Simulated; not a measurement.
# Molecular dynamics of Si$_{2}$H$_{3}$OF$_{2}$ (part 1 of 2)

System: Si$_{2}$H$_{3}$OF$_{2}$, multiplicity 2, SMILES F[Si](F)O[SiH3].
Method: UKS revPBE-d3bj/def2-SVP.

The geometry comes from this level: PBE0-D4/def2-TZVP. Figures and captions count atoms from 1; the log counts them from 0 in places.

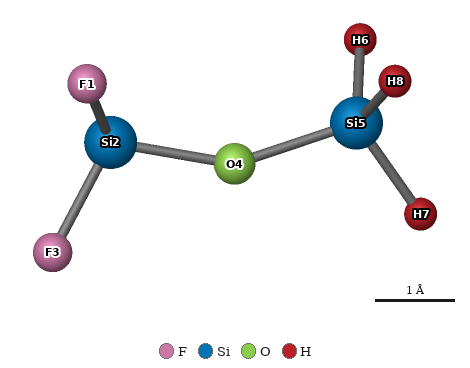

Fig. 1: The input geometry (ball-and-stick view, seen at a tilt; atoms are numbered from 1 in the order of the input). Bond lengths as drawn: F–Si 1.59 Å, H–Si 1.48 Å and O–Si 1.61 to 1.65 Å.

### Input file
```yaml
crystal:
  periodic: [false, false, false]
  atoms:
    - {symbol: F, position_ang: [0.240733, -2.108256, 1.523078]}
    - {symbol: Si, position_ang: [-0.441253, -1.746810, 0.133022]}
    - {symbol: F, position_ang: [0.105559, -2.791808, -0.928441]}
    - {symbol: O, position_ang: [0.015176, -0.276688, -0.329330]}
    - {symbol: Si, position_ang: [0.037403, 1.359910, -0.148374]}
    - {symbol: H, position_ang: [-1.326871, 1.837794, 0.186579]}
    - {symbol: H, position_ang: [0.483253, 1.949098, -1.431453]}
    - {symbol: H, position_ang: [0.978100, 1.719860, 0.939217]}
basis:
  gaussian: {orbitals: def2-SVP}
magnetization: {spin_polarized: true, initial_magnetization: 1}
hamiltonian: {xc: {name: revPBE}, dispersion: d3bj}
md: {timestep: 0.5 fs, n_steps: 30, ensemble: nvt_nose_hoover, temperature: 1000, initial_velocities: maxwell_boltzmann, seed: 483}
```

Hardware: 4 threads of Arm Neoverse V2, 23 GiB of memory available, shared host.

Run as:
```bash
dft run in.yaml --threads 4 --pin off --events-out ev --progress --plain --max-ram 10444MiB
```

### Output
```
Functional definition: revPBE
  name "revPBE"
  cite "Zhang & Yang, Phys. Rev. Lett. 80, 890 (1998) doi:10.1103/PhysRevLett.80.890"
  cite "Perdew, Burke & Ernzerhof, Phys. Rev. Lett. 77, 3865 (1996) doi:10.1103/PhysRevLett.77.3865"
  parameter kappa = 1.245
  parameter beta = 0.06672455060314922
  exchange = pbe_x(kappa = kappa, mu = beta*pi^2/3)
  correlation = pbe_c(beta = beta)
1005 factors; their error is unknown
mean field evaluation 1: about -23264.1251 eV, gradient 4.7e1 eV
mean field evaluation 2: about -23231.3098 eV, gradient 1.0e2 eV
mean field evaluation 4: about -23271.3670 eV, gradient 8.0e0 eV
mean field evaluation 8: about -23271.5699 eV, gradient 8.9e-2 eV
mean field evaluation 16: about -23271.4887 eV, gradient 2.2e-5 eV
mean field -23271.48872112 eV, -855.2114365195 hartree, gradient 2.2e-5 eV, S^2 0.751340; 0 other end points of the search recorded, 0 dependent functions left out
the calculation of the forces begins
reference -23271.48876799 eV, -855.2114382422 hartree; 29, 28 occupied and 64, 65 virtual orbitals, 1005 factors
md step     0: t =     0.00 fs  T =  1000.0 K  F+E_penalty+E_count = -23271.86430371 eV  E_kin = 0.775560 eV  conserved = -23271.08874372 eV  (28 SCF iters)
these checks for a lower state are left out or cut short: starts, cluster_reference, orbital_swaps, neighbouring_geometries, increment
1005 factors; their error is unknown
mean field -23271.49056285 eV, -855.2115042020 hartree, gradient 9.5e-6 eV, S^2 0.751340; 0 other end points of the search recorded, 0 dependent functions left out
the calculation of the forces begins
reference -23271.49060963 eV, -855.2115059209 hartree; 29, 28 occupied and 64, 65 virtual orbitals, 1005 factors
md step     1: t =     0.50 fs  T =  1002.6 K  F+E_penalty+E_count = -23271.86640192 eV  E_kin = 0.777610 eV  conserved = -23271.08879151 eV  (30 SCF iters)
[... from here on the SCF iterations and repeated set-up lines of each step are left out, up to the last step ...]
md step     2: t =     1.00 fs  T =   990.4 K  F+E_penalty+E_count = -23271.85688791 eV  E_kin = 0.768134 eV  conserved = -23271.08875372 eV  (30 SCF iters)
md step     3: t =     1.50 fs  T =   964.0 K  F+E_penalty+E_count = -23271.83632445 eV  E_kin = 0.747678 eV  conserved = -23271.08864700 eV  (31 SCF iters)
md step     4: t =     2.00 fs  T =   925.6 K  F+E_penalty+E_count = -23271.80637351 eV  E_kin = 0.717881 eV  conserved = -23271.08849414 eV  (31 SCF iters)
md step     5: t =     2.50 fs  T =   878.2 K  F+E_penalty+E_count = -23271.76943857 eV  E_kin = 0.681126 eV  conserved = -23271.08831941 eV  (30 SCF iters)
md step     6: t =     3.00 fs  T =   825.4 K  F+E_penalty+E_count = -23271.72829579 eV  E_kin = 0.640168 eV  conserved = -23271.08814240 eV  (31 SCF iters)
md step     7: t =     3.50 fs  T =   770.8 K  F+E_penalty+E_count = -23271.68578200 eV  E_kin = 0.597832 eV  conserved = -23271.08797741 eV  (32 SCF iters)
md step     8: t =     4.00 fs  T =   717.9 K  F+E_penalty+E_count = -23271.64455757 eV  E_kin = 0.556769 eV  conserved = -23271.08783440 eV  (32 SCF iters)
md step     9: t =     4.50 fs  T =   669.6 K  F+E_penalty+E_count = -23271.60693731 eV  E_kin = 0.519288 eV  conserved = -23271.08772001 eV  (32 SCF iters)
md step    10: t =     5.00 fs  T =   628.2 K  F+E_penalty+E_count = -23271.57477292 eV  E_kin = 0.487236 eV  conserved = -23271.08763998 eV  (31 SCF iters)
md step    11: t =     5.50 fs  T =   595.6 K  F+E_penalty+E_count = -23271.54936342 eV  E_kin = 0.461908 eV  conserved = -23271.08759700 eV  (31 SCF iters)
md step    12: t =     6.00 fs  T =   572.5 K  F+E_penalty+E_count = -23271.53139322 eV  E_kin = 0.443986 eV  conserved = -23271.08759491 eV  (31 SCF iters)
md step    13: t =     6.50 fs  T =   558.9 K  F+E_penalty+E_count = -23271.52088389 eV  E_kin = 0.433490 eV  conserved = -23271.08763560 eV  (31 SCF iters)
md step    14: t =     7.00 fs  T =   554.1 K  F+E_penalty+E_count = -23271.51717866 eV  E_kin = 0.429765 eV  conserved = -23271.08771736 eV  (32 SCF iters)
md step    15: t =     7.50 fs  T =   556.4 K  F+E_penalty+E_count = -23271.51897790 eV  E_kin = 0.431520 eV  conserved = -23271.08783397 eV  (31 SCF iters)
md step    16: t =     8.00 fs  T =   563.4 K  F+E_penalty+E_count = -23271.52444750 eV  E_kin = 0.436933 eV  conserved = -23271.08797300 eV  (31 SCF iters)
md step    17: t =     8.50 fs  T =   572.3 K  F+E_penalty+E_count = -23271.53142500 eV  E_kin = 0.443860 eV  conserved = -23271.08811682 eV  (32 SCF iters)
md step    18: t =     9.00 fs  T =   580.4 K  F+E_penalty+E_count = -23271.53772416 eV  E_kin = 0.450142 eV  conserved = -23271.08823809 eV  (30 SCF iters)
md step    19: t =     9.50 fs  T =   585.4 K  F+E_penalty+E_count = -23271.54154184 eV  E_kin = 0.454004 eV  conserved = -23271.08830910 eV  (31 SCF iters)
md step    20: t =    10.00 fs  T =   586.0 K  F+E_penalty+E_count = -23271.54189313 eV  E_kin = 0.454485 eV  conserved = -23271.08830422 eV  (30 SCF iters)
md step    21: t =    10.50 fs  T =   582.6 K  F+E_penalty+E_count = -23271.53898980 eV  E_kin = 0.451809 eV  conserved = -23271.08821101 eV  (30 SCF iters)
md step    22: t =    11.00 fs  T =   577.1 K  F+E_penalty+E_count = -23271.53441581 eV  E_kin = 0.447551 eV  conserved = -23271.08803720 eV  (30 SCF iters)
md step    23: t =    11.50 fs  T =   573.1 K  F+E_penalty+E_count = -23271.53097520 eV  E_kin = 0.444482 eV  conserved = -23271.08781659 eV  (30 SCF iters)
md step    24: t =    12.00 fs  T =   575.1 K  F+E_penalty+E_count = -23271.53214708 eV  E_kin = 0.446026 eV  conserved = -23271.08760507 eV  (31 SCF iters)
md step    25: t =    12.50 fs  T =   587.2 K  F+E_penalty+E_count = -23271.54122159 eV  E_kin = 0.455413 eV  conserved = -23271.08746423 eV  (32 SCF iters)
md step    26: t =    13.00 fs  T =   612.1 K  F+E_penalty+E_count = -23271.56035106 eV  E_kin = 0.474751 eV  conserved = -23271.08744284 eV  (31 SCF iters)
md step    27: t =    13.50 fs  T =   650.3 K  F+E_penalty+E_count = -23271.58982219 eV  E_kin = 0.504315 eV  conserved = -23271.08755621 eV  (30 SCF iters)
md step    28: t =    14.00 fs  T =   699.3 K  F+E_penalty+E_count = -23271.62782316 eV  E_kin = 0.542320 eV  conserved = -23271.08778199 eV  (30 SCF iters)
md step    29: t =    14.50 fs  T =   754.6 K  F+E_penalty+E_count = -23271.67078482 eV  E_kin = 0.585251 eV  conserved = -23271.08806893 eV  (32 SCF iters)
these checks for a lower state are left out or cut short: starts, cluster_reference, orbital_swaps, neighbouring_geometries, increment
1005 factors; their error is unknown
mean field -23271.33398861 eV, -855.2057502048 hartree, gradient 7.7e-6 eV, S^2 0.751555; 0 other end points of the search recorded, 0 dependent functions left out
the calculation of the forces begins
reference -23271.33403368 eV, -855.2057518610 hartree; 29, 28 occupied and 64, 65 virtual orbitals, 1005 factors
1005 factors; their error is unknown
mean field evaluation 256: about -23271.3340 eV, gradient 9.1e-2 eV
mean field -23271.33398861 eV, -855.2057502048 hartree, gradient 7.7e-6 eV, S^2 0.751555; 1 other end points of the search recorded, 0 dependent functions left out
the calculation of the forces begins
reference -23271.33403368 eV, -855.2057518610 hartree; 29, 28 occupied and 64, 65 virtual orbitals, 1005 factors
md step    30: t =    15.00 fs  T =   810.5 K  F+E_penalty+E_count = -23271.71416398 eV  E_kin = 0.628627 eV  conserved = -23271.08835573 eV  (31 SCF iters)
```

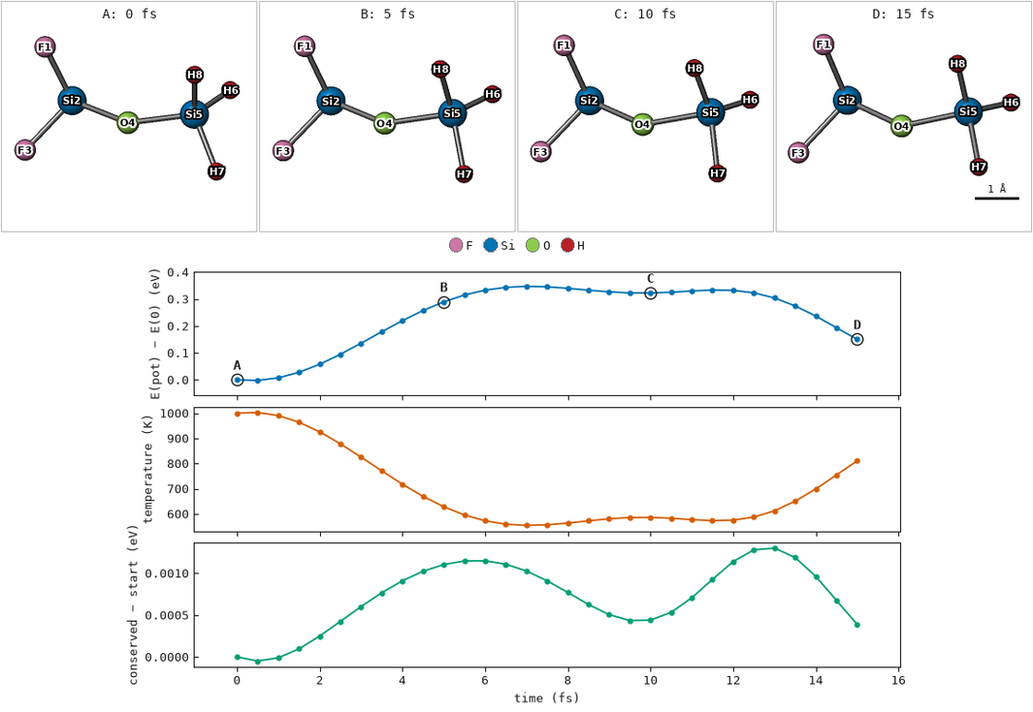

Fig. 2: Frames of the molecular dynamics (ball-and-stick, seen at a tilt) above the curves, on which the letters mark them. The trajectory kept here has 31 frames over 15 fs. The temperature starts at 1000 K, ranges from 554 to 1003 K and averages 617 K over the second half. The potential energy ends 0.150 eV above its first value. The conserved quantity stays within 0.0013 eV. After an unweighted best fit of the last frame on the first, the root-mean-square displacement is 0.20 Å, and F1 has moved furthest (0.34 Å).

```
Total energy: -23271.71420905 eV, -855.2197230481 hartree
Atom 0 at     0.315889    -1.992496     1.582057 Å, force    -0.792777    -0.107683    -0.957452 eV/Å
Atom 1 at    -0.506941    -1.754089     0.124797 Å, force     1.506026    -0.949724     0.454263 eV/Å
Atom 2 at     0.111370    -2.830014    -0.995139 Å, force    -0.523966     0.336581     0.736115 eV/Å
Atom 3 at     0.036858    -0.301298    -0.408160 Å, force    -0.837763    -0.386256    -0.359534 eV/Å
Atom 4 at     0.030149     1.342637    -0.093386 Å, force     0.781799    -0.487154    -0.676582 eV/Å
Atom 5 at    -1.287087     1.981119    -0.106135 Å, force    -0.670769     0.232113     0.175337 eV/Å
Atom 6 at     0.817551     1.757957    -1.268568 Å, force     0.271422     0.730098    -0.207743 eV/Å
Atom 7 at     0.766179     1.380651     1.162824 Å, force     0.266028     0.632024     0.835597 eV/Å
Dipole moment:    -0.343276     0.459899     0.045705 e Å
```

### Trajectory as extended XYZ (Å, eV, eV/Å), 31 frames, from step=0 to step=30
```
8
Properties=species:S:1:pos:R:3:forces:R:3 step=0 time_fs=0.0 energy=-23271.86430 temperature=1000.0
F     0.2407   -2.1083    1.5231    0.7614  -0.3975   1.6172
Si   -0.4413   -1.7468    0.1330   -1.8451   0.0124   0.1232
F     0.1056   -2.7918   -0.9284    0.6138  -1.2352  -1.2664
O     0.0152   -0.2767   -0.3293    0.4355   0.2643  -0.5994
Si    0.0374    1.3599   -0.1484    0.0279   0.8926   0.0671
H    -1.3269    1.8378    0.1866   -0.3232   0.1518   0.0854
H     0.4833    1.9491   -1.4315    0.1040   0.1828  -0.2924
H     0.9781    1.7199    0.9392    0.2258   0.1288   0.2653
8
Properties=species:S:1:pos:R:3:forces:R:3 step=1 time_fs=0.5 energy=-23271.86640 temperature=1002.6
F     0.2429   -2.1039    1.5239    0.7195  -0.3888   1.5436
Si   -0.4421   -1.7454    0.1318   -1.8281  -0.1698   0.2280
F     0.1053   -2.7916   -0.9295    0.5998  -1.2265  -1.2414
O     0.0156   -0.2806   -0.3302    0.4243   0.5006  -0.6371
Si    0.0367    1.3595   -0.1466   -0.0784   0.7853   0.2596
H    -1.3465    1.8441    0.1746   -0.0277   0.0743   0.0396
H     0.4961    1.9228   -1.4327    0.1226   0.2669  -0.3137
H     0.9871    1.6890    0.9566    0.0680   0.1580   0.1214
8
Properties=species:S:1:pos:R:3:forces:R:3 step=2 time_fs=1.0 energy=-23271.85689 temperature=990.4
F     0.2452   -2.0996    1.5249    0.6729  -0.3782   1.4616
Si   -0.4432   -1.7439    0.1305   -1.8013  -0.3594   0.3327
F     0.1050   -2.7916   -0.9306    0.5813  -1.2101  -1.2083
O     0.0161   -0.2844   -0.3312    0.4129   0.7325  -0.6744
Si    0.0360    1.3591   -0.1448   -0.1588   0.6847   0.4285
H    -1.3662    1.8506    0.1627    0.2525   0.0002   0.0023
H     0.5093    1.8971   -1.4348    0.1328   0.3394  -0.3133
H     0.9962    1.6585    0.9742   -0.0924   0.1910  -0.0292
8
Properties=species:S:1:pos:R:3:forces:R:3 step=3 time_fs=1.5 energy=-23271.83632 temperature=964.0
F     0.2475   -2.0954    1.5261    0.6221  -0.3660   1.3722
Si   -0.4444   -1.7425    0.1293   -1.7649  -0.5534   0.4360
F     0.1049   -2.7917   -0.9320    0.5586  -1.1863  -1.1677
O     0.0166   -0.2882   -0.3323    0.4010   0.9563  -0.7108
Si    0.0353    1.3587   -0.1430   -0.2096   0.5875   0.5629
H    -1.3853    1.8571    0.1507    0.5073  -0.0673  -0.0253
H     0.5228    1.8722   -1.4376    0.1334   0.4000  -0.2895
H     1.0051    1.6285    0.9918   -0.2478   0.2293  -0.1779
8
Properties=species:S:1:pos:R:3:forces:R:3 step=4 time_fs=2.0 energy=-23271.80637 temperature=925.6
F     0.2499   -2.0912    1.5274    0.5678  -0.3525   1.2767
Si   -0.4458   -1.7411    0.1281   -1.7189  -0.7484   0.5362
F     0.1048   -2.7920   -0.9335    0.5318  -1.1555  -1.1200
O     0.0172   -0.2917   -0.3335    0.3881   1.1684  -0.7457
Si    0.0346    1.3584   -0.1411   -0.2302   0.4918   0.6561
H    -1.4032    1.8634    0.1388    0.7302  -0.1263  -0.0431
H     0.5366    1.8483   -1.4411    0.1236   0.4493  -0.2424
H     1.0134    1.5990    1.0089   -0.3924   0.2732  -0.3178
8
Properties=species:S:1:pos:R:3:forces:R:3 step=5 time_fs=2.5 energy=-23271.76944 temperature=878.2
F     0.2524   -2.0870    1.5290    0.5104  -0.3380   1.1762
Si   -0.4473   -1.7398    0.1270   -1.6634  -0.9410   0.6320
F     0.1048   -2.7925   -0.9351    0.5014  -1.1183  -1.0658
O     0.0178   -0.2951   -0.3348    0.3735   1.3652  -0.7784
Si    0.0339    1.3582   -0.1392   -0.2221   0.3964   0.7053
H    -1.4193    1.8694    0.1267    0.9180  -0.1755  -0.0518
H     0.5507    1.8255   -1.4451    0.1038   0.4888  -0.1738
H     1.0207    1.5702    1.0253   -0.5216   0.3223  -0.4435
8
Properties=species:S:1:pos:R:3:forces:R:3 step=6 time_fs=3.0 energy=-23271.72830 temperature=825.4
F     0.2550   -2.0829    1.5307    0.4506  -0.3227   1.0719
Si   -0.4489   -1.7386    0.1259   -1.5984  -1.1278   0.7218
F     0.1049   -2.7930   -0.9368    0.4675  -1.0751  -1.0057
O     0.0185   -0.2983   -0.3363    0.3567   1.5433  -0.8085
Si    0.0331    1.3580   -0.1372   -0.1883   0.3007   0.7117
H    -1.4332    1.8750    0.1145    1.0696  -0.2146  -0.0524
H     0.5651    1.8038   -1.4496    0.0749   0.5204  -0.0874
H     1.0268    1.5421    1.0407   -0.6327   0.3758  -0.5513
8
Properties=species:S:1:pos:R:3:forces:R:3 step=7 time_fs=3.5 energy=-23271.68578 temperature=770.8
F     0.2576   -2.0788    1.5325    0.3890  -0.3069   0.9648
Si   -0.4507   -1.7375    0.1249   -1.5239  -1.3052   0.8045
F     0.1050   -2.7937   -0.9387    0.4307  -1.0267  -0.9405
O     0.0193   -0.3013   -0.3378    0.3370   1.6995  -0.8354
Si    0.0323    1.3578   -0.1351   -0.1324   0.2047   0.6790
H    -1.4446    1.8801    0.1022    1.1853  -0.2436  -0.0457
H     0.5796    1.7834   -1.4543    0.0384   0.5459   0.0122
H     1.0314    1.5150    1.0547   -0.7239   0.4323  -0.6388
8
Properties=species:S:1:pos:R:3:forces:R:3 step=8 time_fs=4.0 energy=-23271.64456 temperature=717.9
F     0.2603   -2.0748    1.5344    0.3259  -0.2909   0.8560
Si   -0.4526   -1.7365    0.1240   -1.4402  -1.4702   0.8788
F     0.1052   -2.7946   -0.9407    0.3911  -0.9736  -0.8707
O     0.0201   -0.3040   -0.3395    0.3136   1.8310  -0.8585
Si    0.0315    1.3577   -0.1330   -0.0581   0.1085   0.6126
H    -1.4532    1.8846    0.0898    1.2662  -0.2627  -0.0331
H     0.5942    1.7642   -1.4590   -0.0037   0.5674   0.1198
H     1.0343    1.4889    1.0672   -0.7948   0.4906  -0.7049
```

The run behind this (8 atoms in its input) took 34 s of wall time on 4 threads of Arm Neoverse V2. The machine was shared, so the time is rough. The program was a development build.
